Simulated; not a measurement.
# GaSe monolayer: X-ray emission and the states behind it

GaSe monolayer, a = 3.742 Å in the plane. Calculated with the PBEsol functional (a plane-wave cutoff of 420 eV and 12 × 12 × 1 k-points). Each emission line was made from the density of states around the emitting atom, broadened by 0.5 eV (Gaussian, full width), by the core hole's lifetime and by 0.03 eV more for each eV of depth, for the lifetime of the hole that is left in the band, without transition matrix elements; energies count from the valence-band top, not from the core level.

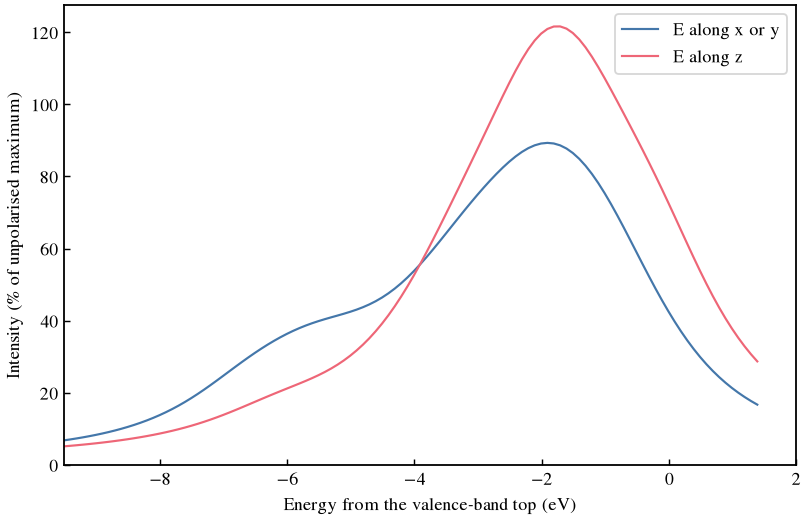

Peaks of over 60 % of a curve's maximum lie at −1.9 eV with E along x or y; −1.7 eV with E along z. The Se K-beta valence line shows p states of Se, and light polarised along an axis picks the p orbitals that point along it. The difference between the curves is the anisotropy of these orbitals in the crystal.

Measured cost: 35 s on 2 threads of Arm Neoverse V1, shared host (SCF, states at listed k-points, fields at the nuclei and DOS, PBEsol, GaSe, 4 atoms, k-mesh 12×12×1, cutoff 420 eV).
